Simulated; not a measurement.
## Run report: Al4FeRu, single-point calculation (part 1 of 2)

The run: single-point calculation of Al4FeRu (12 atoms in the cell). Method and program: DFT, PBEsol, plane waves, PAW, spin-polarised.

The structure derives from a Materials Project entry.

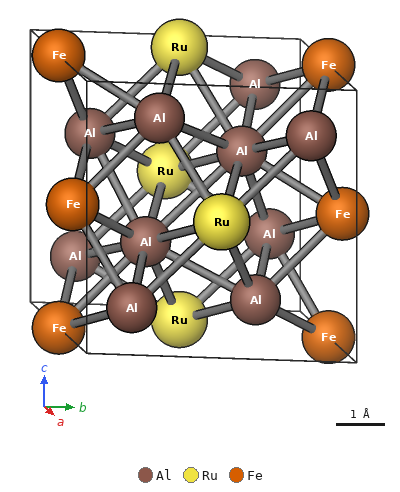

The structure (ball-and-stick view of the cell of the calculation, seen slightly off an axis). Near neighbours in the crystal (not all of them lie inside the picture): Al has 5 Al at 2.56 to 2.75 Å, 2 Fe at 2.49 to 2.55 Å and 3 Ru at 2.55 to 2.71 Å; Al has 5 Al at 2.53 to 2.67 Å, 3 Fe at 2.51 to 2.70 Å and 2 Ru at 2.56 to 2.59 Å; Ru has 10 Al at 2.55 to 2.71 Å; Fe has 10 Al at 2.49 to 2.70 Å.

Input file
```yaml
crystal:
  lattice:
    - [4.6522823752, 0.0, 0.0]
    - [0.0, -3.9244576122, 4.321054522]
    - [0.0, -3.9278117087, -4.3240977302]
  atoms:
    - { symbol: Al, position: [0.7471646584, 0.6781466949, 0.1724539736] }
    - { symbol: Al, position: [0.253715906, 0.1673940379, 0.6729825755] }
    - { symbol: Al, position: [0.7471646584, 0.3218533051, 0.8275460264] }
    - { symbol: Al, position: [0.253715906, 0.8326059621, 0.3270174245] }
    - { symbol: Al, position: [0.996284094, 0.8326059621, 0.8270174245] }
    - { symbol: Al, position: [0.5028353416, 0.3218533051, 0.3275460264] }
    - { symbol: Al, position: [0.996284094, 0.1673940379, 0.1729825755] }
    - { symbol: Al, position: [0.5028353416, 0.6781466949, 0.6724539736] }
    - { symbol: Ru, position: [0.24949949, 0.5, 0.0] }
    - { symbol: Fe, position: [0.7493691487, 1.0, 0.5], spin: 4.0 }
    - { symbol: Ru, position: [0.00050051, 0.5, 0.5] }
    - { symbol: Fe, position: [0.5006308513, 0.0, 0.0], spin: 4.0 }
basis:
  ecutwfc: 420
kpoints:
  mp_grid: { grid: [3, 2, 2] }
hamiltonian:
  xc: pbesol
  pseudopotentials: { kind: paw, source: dft }
scf:
  occupations: { method: gaussian, width: 0.1 }
output:
  forces: true
  eigenvalues: true
  stress: true
magnetization:
  spin_polarized: true
```

Machine: 2 threads of Intel Xeon @ 2.70GHz, 189 GiB of memory available, shared host.

Command:
```bash
dft run input.yaml --threads 2 --pin off --max-ram 5120MiB --backend cpu --events-out ev --progress --plain --runs-dir out
```

The program's output
```
Warning: basis.ecutwfc = 420 eV is below the records' recommended 900 eV, and the density's cutoff is lower with it unless basis.ecutrho_ratio is high enough to keep the records' density cutoff: compare with a run at a higher cutoff
Engine: dft, x86_64-unknown-linux-gnu
Pseudopotentials: kind: paw
Pseudopotential: Al, paw, valence charge 11, recommended cutoff 900 eV (normal), Al.paw
Pseudopotential: Ru, paw, valence charge 16, recommended cutoff 660 eV (normal), Ru.paw
Pseudopotential: Fe, paw, valence charge 16, recommended cutoff 844 eV (normal), Fe.paw
Functional definition: PBEsol
  exchange = pbesol_x
  correlation = pbesol_c
Crystal: 12 atoms, lattice volume = 157.908 Å³
Basis set: ecut = 420 eV, 3097 PW (Γ), exchange–correlation on 80×96×96 points (8 copies of the dense FFT grid, shifted against one another)
Bands: 96, of which v1, the nominal top of the filled ones, is band 76 counted from 1 (75 counted from 0)
Symmetry: 4 space group operations
Space group: P2/c (ITA 13), of the structure as read, at distance tolerance 5.4e-5 Å
Magnetic group: BNS 13.65 (UNI 72), of the structure as read, at distance tolerance 5.4e-5 Å
k-points: 8 of 12
Non-local potential: Al, projectors of the file, l = 0: 2, l = 1: 2, l = 2: 1
Non-local potential: Ru, projectors of the file, l = 0: 3, l = 1: 2, l = 2: 2, l = 3: 2
Non-local potential: Fe, projectors of the file, l = 0: 3, l = 1: 3, l = 2: 3, l = 3: 2
PAW form: soft (Blöchl's): semilocal exchange-correlation on the pseudo side does not see the compensation charge
PAW frozen core: Al, regenerated for the run's functional, and the local potential with it (the file was generated under x = pbe(κ = 0.804, μ = 0.2195149727645171), c = pbe(β = 0.06672455060314922))
PAW frozen core: Ru, regenerated for the run's functional, and the local potential with it (the file was generated under x = pbe(κ = 0.804, μ = 0.2195149727645171), c = pbe(β = 0.06672455060314922))
PAW frozen core: Fe, regenerated for the run's functional, and the local potential with it (the file was generated under x = pbe(κ = 0.804, μ = 0.2195149727645171), c = pbe(β = 0.06672455060314922))
PAW one-centre angular grid: Al, 110 points (default); XC on 64 Gauss nodes
PAW one-centre angular grid: Ru, 590 points (default); XC on 64 Gauss nodes
PAW one-centre angular grid: Fe, 590 points (default); XC on 64 Gauss nodes
Initial density: superposition of atomic densities (chi_scale 0.1, normalization cell, long waves kept (reshape's long-wave potential 0.06 eV rms))
Starting moments: Σ|m| = 8 μB on 2 of 12 sites
Initial wavefunctions: pseudopotential atomic-orbital guess
Functional: x = pbesol(κ = 0.804, μ = 0.12345679012345678), c = pbesol(β = 0.046)
SCF iter   1: F=—  HF=-39866.109030 eV  |F-HF|=—  |Δ(HF+E_count)|=         —  Δρ=1.45e-1 (↑1.30e-1 ↓1.45e-1)  dr2=6.13e1  dr2_m=2.07e1  M=0.785 μB ∫|m|=2.089 μB  β_m=0.30  ethr=3.10e-3  ⟨swp⟩=6.8  Hψ=6033  notcnv=0  defer=5
Mixer restart at iter 1: flushing history
preconditioner: auto → Kerker (q_TF=auto, 2.711 Å⁻¹)  [metal: Δε(μ)=0.084 eV  Ē_g=7.574 eV  σ=0.100 eV  W_gap=0.45  n_scr=56 (ndim 8)  ℏωp=22.1 eV  f_vac=0.000  D(μ)=3.98/eV (n_scr^D=26)]
spin=Collinear: Kerker preconditioning applied to the charge; magnetization (m = ρ↑ − ρ↓) channel mixes plain (no charge-response kernel on spin).
SCF iter   2: F=—  HF=-39862.285613 eV  |F-HF|=—  |Δ(HF+E_count)|=    3.82e0  Δρ=1.04e-1 (↑8.80e-2 ↓1.04e-1)  dr2=2.67e1  dr2_m=1.09e1  M=0.706 μB ∫|m|=1.864 μB  β_m=0.62  ethr=3.10e-3  ⟨swp⟩=2.8  Hψ=3013  notcnv=0  defer=208
SCF iter   3: F=—  HF=-39856.668400 eV  |F-HF|=—  |Δ(HF+E_count)|=    5.62e0  Δρ=2.65e-2 (↑2.65e-2 ↓1.95e-2)  dr2=1.57e0  dr2_m=5.14e-1  M=0.165 μB ∫|m|=0.869 μB  β_m=0.81  ethr=3.10e-3  ⟨swp⟩=3.3  Hψ=3007  notcnv=0  defer=212
SCF iter   4: F=—  HF=-39857.339171 eV  |F-HF|=—  |Δ(HF+E_count)|=   6.71e-1  Δρ=1.14e-2 (↑1.04e-2 ↓1.14e-2)  dr2=4.70e-1  dr2_m=1.91e-3  M=0.096 μB ∫|m|=0.352 μB  β_m=0.69  ethr=1.04e-3  ⟨swp⟩=3.2  Hψ=3099  notcnv=0  defer=196
SCF iter   5: F=—  HF=-39857.210543 eV  |F-HF|=—  |Δ(HF+E_count)|=   1.29e-1  Δρ=5.87e-3 (↑5.87e-3 ↓4.07e-3)  dr2=1.48e-1  dr2_m=3.03e-3  M=0.053 μB ∫|m|=0.253 μB  β_m=0.74  ethr=3.09e-4  ⟨swp⟩=2.2  Hψ=2832  notcnv=0  defer=191
SCF iter   6: F=—  HF=-39857.272801 eV  |F-HF|=—  |Δ(HF+E_count)|=   6.23e-2  Δρ=2.81e-3 (↑2.81e-3 ↓9.29e-4)  dr2=1.22e-2  dr2_m=4.05e-3  M=0.051 μB ∫|m|=0.207 μB  β_m=0.87  ethr=9.74e-5  ⟨swp⟩=2.1  Hψ=2127  notcnv=0  defer=189
SCF iter   7: F=—  HF=-39857.274687 eV  |F-HF|=—  |Δ(HF+E_count)|=   1.89e-3  Δρ=9.29e-4 (↑8.96e-4 ↓9.29e-4)  dr2=2.03e-3  dr2_m=9.91e-4  M=0.030 μB ∫|m|=0.109 μB  β_m=0.93  ethr=8.00e-6  ⟨swp⟩=2.0  Hψ=1879  notcnv=0  defer=189
SCF iter   8: F=—  HF=-39857.275160 eV  |F-HF|=—  |Δ(HF+E_count)|=   4.74e-4  Δρ=4.13e-4 (↑3.30e-4 ↓4.13e-4)  dr2=7.39e-5  dr2_m=1.94e-4  M=0.016 μB ∫|m|=0.055 μB  β_m=0.97  ethr=1.34e-6  ⟨swp⟩=2.0  Hψ=1916  notcnv=0  defer=189
SCF iter   9: F=—  HF=-39857.275186 eV  |F-HF|=—  |Δ(HF+E_count)|=   2.60e-5  Δρ=1.52e-4 (↑1.52e-4 ↓5.58e-5)  dr2=9.88e-5  dr2_m=8.22e-6  M=0.003 μB ∫|m|=0.010 μB  β_m=0.98  ethr=4.86e-8  ⟨swp⟩=2.0  Hψ=2632  notcnv=0  defer=189
SCF iter  10: F=—  HF=-39857.275284 eV  |F-HF|=—  |Δ(HF+E_count)|=   9.74e-5  Δρ=4.09e-5 (↑3.62e-5 ↓4.09e-5)  dr2=1.67e-5  dr2_m=6.77e-7  M=-0.001 μB ∫|m|=0.003 μB  β_m=0.93  ethr=4.86e-8  ⟨swp⟩=2.1  Hψ=2184  notcnv=0  defer=189
SCF iter  11: F=—  HF=-39857.275281 eV  |F-HF|=—  |Δ(HF+E_count)|=   2.94e-6  Δρ=2.10e-5 (↑2.10e-5 ↓1.24e-5)  dr2=1.98e-6  dr2_m=6.43e-8  M=-0.000 μB ∫|m|=0.001 μB  β_m=0.91  ethr=1.10e-8  ⟨swp⟩=2.0  Hψ=1837  notcnv=0  defer=189
SCF iter  12: F=—  HF=-39857.275281 eV  |F-HF|=—  |Δ(HF+E_count)|=   3.28e-8  Δρ=3.96e-6 (↑3.96e-6 ↓3.68e-6)  dr2=1.33e-7  dr2_m=1.72e-9  M=-0.000 μB ∫|m|=0.000 μB  β_m=0.96  ethr=1.30e-9  ⟨swp⟩=2.0  Hψ=1803  notcnv=0  defer=189
SCF iter  13: F=—  HF=-39857.275281 eV  |F-HF|=—  |Δ(HF+E_count)|=   3.25e-8  Δρ=3.49e-6 (↑3.49e-6 ↓2.88e-6)  dr2=9.38e-8  dr2_m=1.64e-10  M=0.000 μB ∫|m|=0.000 μB  β_m=0.98  ethr=8.76e-11  ⟨swp⟩=2.2  Hψ=2612  notcnv=0  defer=189
SCF iter  14: F=—  HF=-39857.275281 eV  |F-HF|=—  |Δ(HF+E_count)|=   1.15e-8  Δρ=1.56e-6 (↑1.56e-6 ↓1.06e-6)  dr2=1.88e-8  dr2_m=1.40e-10  M=0.000 μB ∫|m|=0.000 μB  β_m=0.99  ethr=6.17e-11  ⟨swp⟩=2.0  Hψ=1706  notcnv=0  defer=189
SCF iter  15: F=-39857.275281 eV  HF=-39857.275281 eV  |F-HF|=5.09e-10  |Δ(HF+E_count)|=  3.78e-10  Δρ=2.90e-7 (↑2.90e-7 ↓2.49e-7)  dr2=4.78e-10  dr2_m=8.53e-13  M=0.000 μB ∫|m|=0.000 μB  ethr=1.23e-11  ⟨swp⟩=9.2  Hψ=5849  notcnv=0
SCF 1 converged in 15 iterations: F = -39857.275281 eV  dr2 = 4.78e-10
  greatest PAW one-centre occupation: 1.019 electrons in one spin orbital (limit 2), on the Ru atom at site 10 (counted from 0), in its partial waves of l = 0
Starting moments: Σ|m| = 14 μB on 4 of 12 sites
```

Time and hardware: the run behind this (12 atoms in its input) took 46 s on 2 threads of Intel Xeon at 2.7 GHz. The machine was shared with other jobs. The program was a development build.
